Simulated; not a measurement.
# Run report: CaGdAlO4, single-point calculation

The run: single-point calculation of CaGdAlO4 (I4mm, 7 atoms in the cell). Method and program: DFT PBE, scalar-relativistic, plane waves, PAW, spin-polarised.

The structure derives from a Materials Project entry. Figures and captions count atoms from 1; the log counts them from 0 in places.

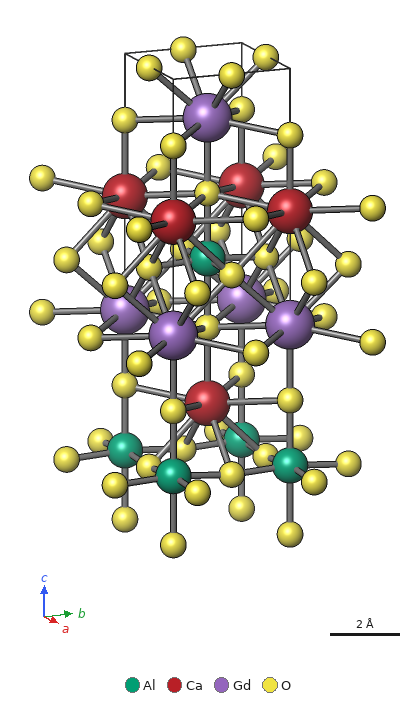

Fig. 1: The structure (ball-and-stick view of the cell 2 times as large as that of the calculation, set on its symmetry axes, seen slightly off an axis; bonded neighbours outside the cell are drawn too). An atom can appear more than once, as a periodic image.

Key numbers

```tsv
quantity	value
outcome	converged
space group (tolerance 0.01 Å)	I4mm (107)
electrons treated	55
free energy	−13968.5289 eV
Fermi energy	11.530 eV
gap on the k-point mesh	2.64 eV
net moment of the cell	7.00 μB
integrated absolute moment	7.02 μB
pressure	−1.84 GPa
largest force (length of the vector)	0.077 eV/Å
hardware	8 threads of Arm Neoverse V2, 24 GiB of memory available, shared host
wall time	6.1 s (CPU time 43 s)
peak memory	0.52 GiB
```

Notes

The electronic state found may not be the lowest one. Semilocal DFT without U tends to delocalise the f electrons of such compounds and to underestimate the gap.

Input file
```yaml
crystal:
  lattice:
    - [-1.85363402, 1.85363402, 6.00336922]
    - [1.85363402, -1.85363402, 6.00336922]
    - [1.85363402, 1.85363402, -6.00336922]
  atoms:
    - { symbol: Al, position: [0.005618, 0.005618, 0.0] }
    - { symbol: Ca, position: [0.642871, 0.642871, 0.0] }
    - { symbol: Gd, position: [0.357805, 0.357805, 0.0], spin: 7.0 }
    - { symbol: O, position: [0.832842, 0.832842, 0.0] }
    - { symbol: O, position: [0.168855, 0.168855, 0.0] }
    - { symbol: O, position: [0.496004, 0.996004, 0.5] }
    - { symbol: O, position: [0.996004, 0.496004, 0.5] }
basis:
  ecutwfc: 420
kpoints:
  mp_grid: { grid: [6, 6, 6] }
hamiltonian:
  xc: pbe
scf:
  occupations: { method: gaussian, width: 0.1 }
  lower_state_search: "off"
output:
  forces: true
  stress: true
  eigenvalues: true
  populations: true
  hubbard: { sites: [{ species: Gd, l: f }] }
magnetization:
  spin_polarized: true
```

Launched with:
```bash
dft run input.yaml --threads 8 --pin off --max-ram 14336MiB --backend cpu --events-out ev --progress --plain --runs-dir out
```

Log
```
basis.fft_grid_basis auto: the FFT boxes are laid along the combinations [[1, 0, 1], [0, 1, 1], [0, 0, 1]] of the cell's own vectors, 3.707, 3.707 and 6.551 Å long. The dense box has 25×25×45 points. Along the cell's own vectors, as sized, it would have 45×45×45, 3.24 times as many. Of the 8 symmetry operations that the crystal satisfies within crystal.symmetry.tolerance (time reversal apart; of a slab, those that keep its plane) the dense box along the cell's own vectors carries 8, and the one as laid loses 6 of those. basis.fft_grid_basis: typed keeps the cell's own vectors: state it where this run's energies or levels are differenced outside the engine with another run's, or held beside a run that keeps those vectors.
Gd: projections on atomic orbitals take those of the free atom [Kr 4d10] 4f7 5s2 5p6 5d1 6s2, of charge +0.00 (hamiltonian.pseudopotentials.projection_atoms); the dataset's partial waves leave at most 2.5e-4 of an orbital's norm unspanned inside its sphere
Engine: dft, aarch64-unknown-linux-gnu
Pseudopotentials: kind: paw
Pseudopotential: Al, paw, valence charge 3, recommended cutoff 420 eV (normal), Al.paw
Pseudopotential: Ca, paw, valence charge 10, recommended cutoff 420 eV (normal), Ca.paw
Pseudopotential: Gd, paw, valence charge 18, recommended cutoff 420 eV (normal), Gd.paw
Pseudopotential: O, paw, valence charge 6, recommended cutoff 420 eV (normal), O.paw
Functional definition: PBE
  parameter kappa = 0.804
  parameter beta = 0.06672455060314922
  exchange = pbe_x(kappa = kappa, mu = beta*pi^2/3)
  correlation = pbe_c(beta = beta)
Crystal: 7 atoms, lattice volume = 82.509 Å³
Basis set: ecut = 420 eV, 1593 PW (Γ), FFT grids on a1+a3, a2+a3, a3, exchange–correlation on 50×50×90 points (8 copies of the dense FFT grid, shifted against one another)
Bands: 38, of which v1, the nominal top of the filled ones, is band 28 counted from 1 (27 counted from 0)
Symmetry: 8 space group operations
Space group: I4mm (ITA 107), of the structure as read, at distance tolerance 4.4e-5 Å
Magnetic group: BNS 107.227 (UNI 887), of the structure as read, at distance tolerance 4.4e-5 Å
k-points: 30 of 216 (time reversal used)
Non-local potential: Al, projectors of the file, l = 0: 2, l = 1: 2, l = 2: 1
Non-local potential: Ca, projectors of the file, l = 0: 3, l = 1: 2, l = 2: 2
Non-local potential: Gd, projectors of the file, l = 0: 3, l = 1: 2, l = 2: 2, l = 3: 3
Non-local potential: O, projectors of the file, l = 0: 2, l = 1: 2, l = 2: 1
PAW form: soft (Blöchl's): semilocal exchange-correlation on the pseudo side does not see the compensation charge
PAW one-centre angular grid: Al, 110 points (default); XC on 64 Gauss nodes
PAW one-centre angular grid: Ca, 110 points (default); XC on 64 Gauss nodes
PAW one-centre angular grid: Gd, 590 points (default); XC on 64 Gauss nodes
PAW one-centre angular grid: O, 110 points (default); XC on 64 Gauss nodes
Initial density: superposition of atomic densities (chi_scale 0.1, normalization cell, long waves kept (reshape's long-wave potential 0.15 eV rms))
Starting moments: Σ|m| = 7 μB on 1 of 7 sites
Initial wavefunctions: pseudopotential atomic-orbital guess
Functional: x = pbe(κ = 0.804, μ = 0.2195149727645171), c = pbe(β = 0.06672455060314922)
SCF iter   1: F=—  HF=-13973.984321 eV  |F-HF|=—  |Δ(HF+E_count)|=         —  Δρ=4.98e-1 (↑2.05e-1 ↓4.98e-1)  dr2=4.91e2  dr2_m=2.18e1  M=0.984 μB ∫|m|=0.991 μB  β_m=0.03  ethr=3.10e-3  ⟨swp⟩=8.5  Hψ=10916  notcnv=0
Mixer restart at iter 1: flushing history
preconditioner: auto → Kerker (q_TF=auto, 2.550 Å⁻¹)  [metal: Δε(μ)=0.004 eV  Ē_g=12.815 eV  σ=0.100 eV  W_gap=0.02  n_scr=24 (ndim 8)  ℏωp=29.2 eV  f_vac=0.000  D(μ)=6.36/eV (n_scr^D=62)]
spin=Collinear: Kerker preconditioning applied to the charge; magnetization (m = ρ↑ − ρ↓) channel mixes plain (no charge-response kernel on spin).
SCF iter   2: F=—  HF=-13966.673919 eV  |F-HF|=—  |Δ(HF+E_count)|=    7.31e0  Δρ=1.64e-1 (↑1.64e-1 ↓1.41e-1)  dr2=8.17e0  dr2_m=1.66e1  M=6.942 μB ∫|m|=6.943 μB  β_m=1.00  ethr=3.10e-3  ⟨swp⟩=2.8  Hψ=4649  notcnv=0  defer=221
preconditioner: auto → Resta (q_TF=auto, 2.550 Å⁻¹)  ε∞=6.2  [insulator: Δε(μ)=0.293 eV  Ē_g=12.746 eV  σ=0.100 eV  W_gap=0.96  n_scr=24 (ndim 8)  ℏωp=29.2 eV  f_vac=0.000  D(μ)=1.08/eV (n_scr^D=2)  ε∞_Penn≈6.2]
spin=Collinear: Resta preconditioning applied to the charge; magnetization (m = ρ↑ − ρ↓) channel mixes plain (no charge-response kernel on spin).
SCF iter   3: F=—  HF=-13964.794675 eV  |F-HF|=—  |Δ(HF+E_count)|=    1.88e0  Δρ=9.73e-2 (↑5.73e-2 ↓9.73e-2)  dr2=2.85e1  dr2_m=3.80e-1  M=6.246 μB ∫|m|=6.247 μB  β_m=0.13  ethr=3.10e-3  ⟨swp⟩=3.0  Hψ=5021  notcnv=0  defer=164
Mixer restart at iter 3: flushing history
SCF iter   4: F=—  HF=-13965.349336 eV  |F-HF|=—  |Δ(HF+E_count)|=   5.55e-1  Δρ=6.34e-2 (↑4.00e-2 ↓6.34e-2)  dr2=1.74e0  dr2_m=1.72e0  M=7.000 μB ∫|m|=7.021 μB  β_m=0.34  ethr=3.10e-3  ⟨swp⟩=3.5  Hψ=4726  notcnv=0  defer=161
Mixer restart at iter 4: flushing history
SCF iter   5: F=—  HF=-13965.303091 eV  |F-HF|=—  |Δ(HF+E_count)|=   4.62e-2  Δρ=4.56e-2 (↑2.91e-2 ↓4.56e-2)  dr2=1.37e0  dr2_m=8.02e-1  M=7.000 μB ∫|m|=7.014 μB  β_m=0.59  ethr=3.10e-3  ⟨swp⟩=1.9  Hψ=3015  notcnv=0  defer=189
Mixer restart at iter 5: flushing history
SCF iter   6: F=—  HF=-13965.686399 eV  |F-HF|=—  |Δ(HF+E_count)|=   3.83e-1  Δρ=2.47e-2 (↑1.75e-2 ↓2.47e-2)  dr2=9.42e-1  dr2_m=1.54e-1  M=7.000 μB ∫|m|=7.007 μB  β_m=1.00  ethr=2.49e-3  ⟨swp⟩=2.2  Hψ=2728  notcnv=0  defer=220
SCF iter   7: F=—  HF=-13966.772240 eV  |F-HF|=—  |Δ(HF+E_count)|=    1.09e0  Δρ=6.41e-3 (↑6.03e-3 ↓6.41e-3)  dr2=1.24e-1  dr2_m=1.82e-3  M=7.000 μB ∫|m|=7.007 μB  β_m=0.30  ethr=1.71e-3  ⟨swp⟩=3.0  Hψ=4319  notcnv=0  defer=263
Mixer restart at iter 7: flushing history
spin-set hold released at iteration 7 (site moments contracting): the magnetisation degrees of freedom join the quasi-Newton model from the next iteration; the mixer history was flushed
SCF iter   8: F=—  HF=-13967.666063 eV  |F-HF|=—  |Δ(HF+E_count)|=   8.94e-1  Δρ=5.12e-3 (↑4.80e-3 ↓5.12e-3)  dr2=7.80e-2  dr2_m=8.41e-4  M=7.000 μB ∫|m|=7.009 μB  β_m=0.65  ethr=2.25e-4  ⟨swp⟩=2.0  Hψ=3553  notcnv=0  defer=275
SCF iter   9: F=—  HF=-13968.531306 eV  |F-HF|=—  |Δ(HF+E_count)|=   8.65e-1  Δρ=1.81e-3 (↑1.72e-3 ↓1.81e-3)  dr2=6.56e-3  dr2_m=3.48e-4  M=7.000 μB ∫|m|=7.014 μB  β_m=0.70  ethr=1.42e-4  ⟨swp⟩=2.5  Hψ=4081  notcnv=0  defer=275
SCF iter  10: F=—  HF=-13968.530126 eV  |F-HF|=—  |Δ(HF+E_count)|=   1.18e-3  Δρ=1.40e-3 (↑1.40e-3 ↓1.15e-3)  dr2=5.08e-3  dr2_m=1.16e-4  M=7.000 μB ∫|m|=7.019 μB  β_m=0.64  ethr=1.19e-5  ⟨swp⟩=2.2  Hψ=4206  notcnv=0  defer=270
SCF iter  11: F=—  HF=-13968.528838 eV  |F-HF|=—  |Δ(HF+E_count)|=   1.29e-3  Δρ=4.06e-4 (↑4.06e-4 ↓3.74e-4)  dr2=4.34e-4  dr2_m=1.37e-5  M=7.000 μB ∫|m|=7.017 μB  β_m=0.82  ethr=9.23e-6  ⟨swp⟩=2.0  Hψ=3867  notcnv=0  defer=270
SCF iter  12: F=—  HF=-13968.528982 eV  |F-HF|=—  |Δ(HF+E_count)|=   1.44e-4  Δρ=1.78e-4 (↑1.69e-4 ↓1.78e-4)  dr2=9.46e-5  dr2_m=3.43e-7  M=7.000 μB ∫|m|=7.018 μB  β_m=0.84  ethr=7.88e-7  ⟨swp⟩=2.0  Hψ=3411  notcnv=0  defer=270
SCF iter  13: F=—  HF=-13968.528900 eV  |F-HF|=—  |Δ(HF+E_count)|=   8.14e-5  Δρ=1.04e-4 (↑1.04e-4 ↓1.03e-4)  dr2=2.75e-5  dr2_m=1.32e-8  M=7.000 μB ∫|m|=7.018 μB  β_m=0.84  ethr=1.72e-7  ⟨swp⟩=2.0  Hψ=3371  notcnv=0  defer=270
SCF iter  14: F=—  HF=-13968.528902 eV  |F-HF|=—  |Δ(HF+E_count)|=   1.70e-6  Δρ=3.35e-5 (↑3.35e-5 ↓3.17e-5)  dr2=3.02e-6  dr2_m=4.05e-8  M=7.000 μB ∫|m|=7.018 μB  β_m=0.78  ethr=5.01e-8  ⟨swp⟩=2.0  Hψ=2979  notcnv=0  defer=270
SCF iter  15: F=—  HF=-13968.528902 eV  |F-HF|=—  |Δ(HF+E_count)|=   1.59e-7  Δρ=1.13e-5 (↑1.02e-5 ↓1.13e-5)  dr2=3.98e-7  dr2_m=4.93e-9  M=7.000 μB ∫|m|=7.018 μB  β_m=0.87  ethr=5.50e-9  ⟨swp⟩=2.0  Hψ=3356  notcnv=0  defer=270
iter 16 met the thresholds in force, and the SCF goes on: an eigenvalue changes by 0.53 meV, over its tolerance of 0.50 meV (output.eigenvalues, Limitations)
SCF iter  16: F=-13968.528902 eV  HF=-13968.528902 eV  |F-HF|=3.06e-9  |Δ(HF+E_count)|=   2.36e-7  Δρ=3.92e-6 (↑3.60e-6 ↓3.92e-6)  dr2=6.56e-8  dr2_m=2.02e-10  M=7.000 μB ∫|m|=7.018 μB  β_m=0.93  ethr=1.82e-10  ⟨swp⟩=12.7  Hψ=12159  notcnv=0
iter 17 met the thresholds in force, and the SCF goes on: an eigenvalue changes by 0.55 meV, over its tolerance of 0.50 meV (output.eigenvalues, Limitations)
SCF iter  17: F=-13968.528902 eV  HF=-13968.528902 eV  |F-HF|=2.36e-8  |Δ(HF+E_count)|=   3.12e-8  Δρ=3.39e-6 (↑3.39e-6 ↓3.36e-6)  dr2=3.18e-8  dr2_m=1.98e-11  M=7.000 μB ∫|m|=7.018 μB  β_m=1.00  ethr=1.19e-10  ⟨swp⟩=2.1  Hψ=6913  notcnv=0
Mixer restart at iter 17: flushing history
SCF iter  18: F=-13968.528902 eV  HF=-13968.528902 eV  |F-HF|=2.28e-7  |Δ(HF+E_count)|=   5.15e-8  Δρ=8.95e-6 (↑8.79e-6 ↓8.95e-6)  dr2=2.47e-7  dr2_m=7.57e-11  M=7.000 μB ∫|m|=7.018 μB  β_m=1.00  ethr=5.78e-11  ⟨swp⟩=2.8  Hψ=3738  notcnv=0  κ⁻¹=1.0e0(r=1)
SCF iter  19: F=-13968.528902 eV  HF=-13968.528902 eV  |F-HF|=2.51e-9  |Δ(HF+E_count)|=   5.51e-8  Δρ=6.50e-7 (↑6.50e-7 ↓6.30e-7)  dr2=2.62e-9  dr2_m=2.56e-12  M=7.000 μB ∫|m|=7.018 μB  ethr=5.78e-11  ⟨swp⟩=2.5  Hψ=7358  notcnv=0
SCF 1 converged in 19 iterations: F = -13968.528902 eV  dr2 = 2.62e-9
  greatest PAW one-centre occupation: 0.999 electrons in one spin orbital (limit 2), on the Gd atom at site 2 (counted from 0), in its partial waves of l = 0
```

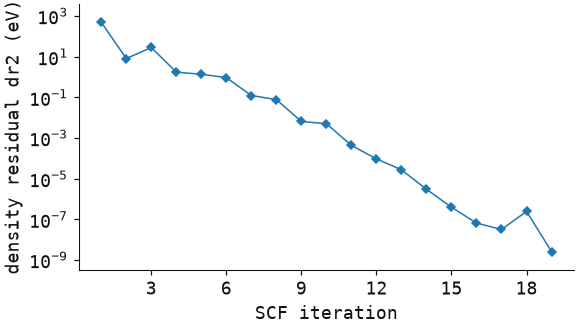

Fig. 2: Convergence of the self-consistent field: density residual dr2 against the SCF iteration. The residual falls unevenly and jumps up by a factor of two or more 2 times on the way down.

```
SCF converged after 19 iterations
an eigenvalue changed by more than its tolerance at an iteration that met the thresholds in force, so the SCF went on 2 times, its first undamped step at iteration 17: the last check found none over its tolerance
Magnetization: 7.0000 μB (31.0000 up, 24.0000 down)
Absolute magnetization: 7.0186 μB (∫|ρ↑−ρ↓|, with the PAW one-centre terms)
Spin contamination: 0.0076 ħ² per cell (⟨S²⟩ above its minimum at these occupations)
Per-site moments (μB) at R_I (Å): [(-1.3047501595763506e-5, 0.7661052133244298), (0.00033073694575622506, 0.9408844946264113), (6.788968737283783, 0.9358277066481748), (-0.0012201779521673535, 0.8557214492926443), (0.005058453864146069, 0.8084768846262406), (0.0014382420996185282, 0.7661052133244298), (0.001438242099618592, 0.7661052133244298)]
Free energy (F): -13968.528902 eV
Harris-Foulkes:  -13968.528902 eV  (|F-HF|=2.51e-9)
Internal energy: -13968.528902 eV  (E = F + TS)
E sigma→0 (E₀):  -13968.528902 eV
Fermi energy:    11.530438 eV
--- Per-component energies (eV) ---
  E_band       = -35.540154
  E_kinetic    = 1416.905959
  E_local      = -3740.689212  (includes V_loc(G=0)·N_el)
  E_nonlocal   = 552.907430
  E_hartree    = 1444.852733
  E_xc         = -712.555846
  E_vxc        = -839.302317  (∫ρ·V_xc dr)
  E_paw        = -8407.775108  (= ΣΔE_a)
  E_vpaw       = -315.078941  (= ΣTr[D̂ρ^β])
  E_aug_tail   = 0.009897  (compensation charges beyond the density's cutoff)
  E_ewald      = -4522.184755
  E_smearing   = -0.000000  (= −TS)
  E_closure    = 0.000000  (closes the sum)
  Σ components = -13968.528902   (vs F -13968.528902, Δ=0.00e0)
--- Forces (eV/Å), atoms counted from 1 ---
  atom   1  Al    -0.00000000     0.00000000     0.02972382
  atom   2  Ca     0.00000000    -0.00000000     0.07741678
  atom   3  Gd    -0.00000000    -0.00000000     0.02331378
  atom   4  O      0.00000000     0.00000000    -0.04871433
  atom   5  O      0.00000000     0.00000000     0.01191146
  atom   6  O     -0.00000000    -0.00000000    -0.04685132
  atom   7  O      0.00000000     0.00000000    -0.04685132
  max |Σ_I F_I| component: 5.11e-5 eV/Å
--- Stress (GPa, compression-positive) ---
       -1.777877       0.000000       0.000000
        0.000000      -1.777877      -0.000000
       -0.000000       0.000000      -1.975933
  P = ⅓ Tr σ = -1.8439 GPa (-18.439 kbar)
--- Band table (eV; the first three rows and the last of 60) ---
  k-point 0 ↑: bands = ["-32.7876", "-28.0805", "-10.7590", "-10.1175", "-10.1175", "-9.2683", "-9.0845", "-9.0845", "-7.7402", "-6.0516", "-5.6665", "-5.1620", "5.2939", "5.2939", "6.0031", "7.3273", "7.4371", "7.4371", "7.4750", "7.7240", "7.7240", "7.7468", "7.9437", "8.2733", "8.9109", "8.9109", "9.2534", "9.2534", "9.7473", "9.8186", "9.8186", "14.3372", "14.3464", "15.7096", "15.8568", "16.0898", "16.0898", "16.1834"]
  k-point 1 ↑: bands = ["-32.7792", "-28.0745", "-10.6681", "-10.3125", "-10.2282", "-9.3211", "-9.1452", "-9.1395", "-7.3504", "-6.1745", "-5.5232", "-5.2031", "4.6404", "6.0256", "6.0349", "7.3903", "7.3941", "7.4898", "7.5352", "7.7109", "7.7254", "7.8705", "7.9483", "7.9809", "8.1684", "8.6576", "8.9329", "9.0394", "9.3440", "9.7032", "9.7646", "14.6961", "15.1764", "16.1159", "16.4062", "16.9377", "17.0339", "17.0531"]
  k-point 2 ↑: bands = ["-32.7628", "-28.0630", "-10.5802", "-10.4440", "-10.4087", "-9.3400", "-9.2484", "-9.1770", "-6.7838", "-6.3909", "-5.5435", "-5.4158", "3.7093", "6.3453", "6.4933", "7.2812", "7.5062", "7.5453", "7.6278", "7.7004", "7.7271", "7.7317", "7.8227", "7.8490", "8.0817", "8.4632", "8.7077", "8.7905", "9.4400", "9.7628", "9.8036", "15.4323", "15.7818", "16.6109", "17.2200", "17.3329", "17.6566", "17.9741"]
  k-point 29 ↓: bands = ["-29.7461", "-28.0804", "-9.6765", "-9.0885", "-9.0885", "-8.9724", "-7.9122", "-7.9122", "-6.7777", "-6.0467", "-5.5916", "-5.4221", "5.3963", "5.3963", "6.4553", "8.0643", "8.0964", "8.4827", "8.4827", "8.8143", "9.2249", "9.2249", "9.6084", "9.6084", "12.8511", "12.9841", "13.0283", "13.1031", "13.1031", "13.1855", "13.1855", "14.1126", "15.5345", "15.9008", "16.8933", "16.9331", "17.2307", "17.7552"]
--- Löwdin populations: 7 sites ---
  site symbol       q [e]    m [muB]
     0     Al      1.9507     0.0011
     1     Ca      8.2105     0.0005
     2     Gd     16.9993     6.9712
     3      O      6.8241     0.0038
     4      O      6.9147     0.0117
     5      O      6.8322     0.0057
     6      O      6.8322     0.0057
  spilling = 0.007929 (of n_electrons = 55.000000)
--- Occupation matrices: 1 shell (Löwdin-built; ε = 2.00e-2, provisional) ---
  Gd2 f_4F: site group C4v (4mm)
  Gd2 f_4F up     Tr n = 6.9958  λ = 0.999 0.999 0.999 0.999 1.000 1.000 1.000  [7× z3 0.14 E(0.57)]
  Gd2 f_4F dn     Tr n = 0.1275  λ = 0.008 0.009 0.009 0.023 0.024 0.027 0.027  [7× z3 0.14 E(0.57)]
  Tr n, λ and their labels are of the run-group-symmetrised matrices; stabiliser: 8 of 16 elements of G0×{1,Θ} (closed), max defect 2.7e-15 at τ = 4.2e-3
```

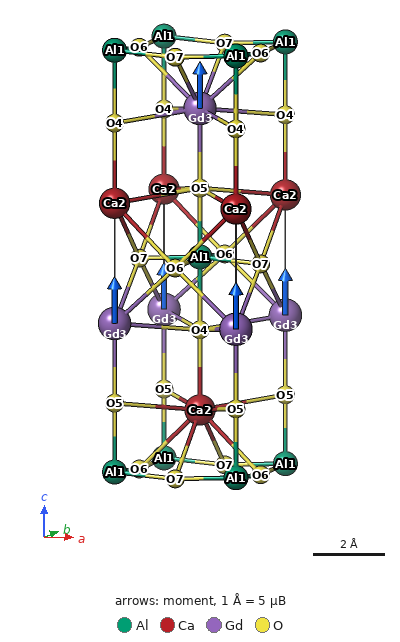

Fig. 3: Magnetic moments of the sites as blue arrows (ball-and-stick view of the cell 2 times as large as that of the calculation, set on its symmetry axes, seen slightly off an axis; atoms are numbered from 1 in the order of the input); small moments hardly show. The run is collinear, so the axis drawn is arbitrary. Site moments: Gd3 (6.79 μB). They are counted near the atoms and needn't add up to the moment of the cell.

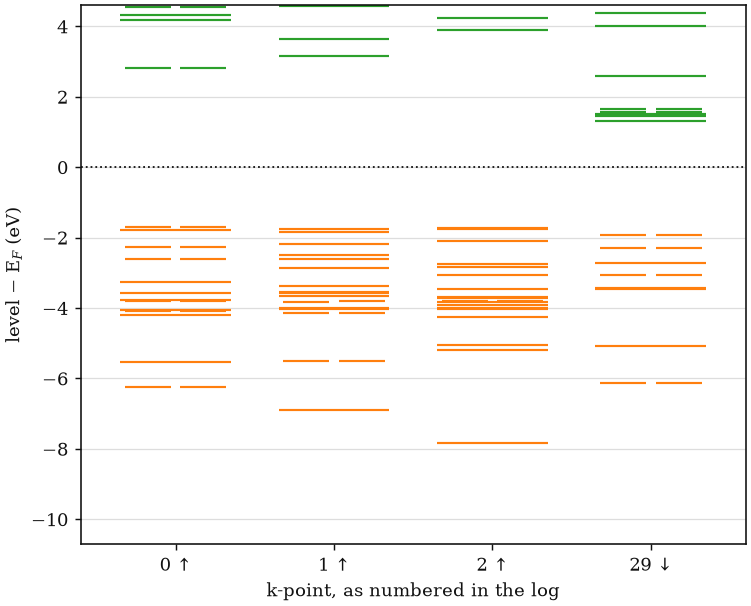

Fig. 4: Kohn–Sham levels near the Fermi level (dotted) at the few k-points that the log prints; levels within 0.02 eV of each other stand side by side. Among these points the highest filled and lowest empty levels are 3.03 eV apart; the gap on the full mesh, 2.64 eV, has an edge at a point that isn't printed.
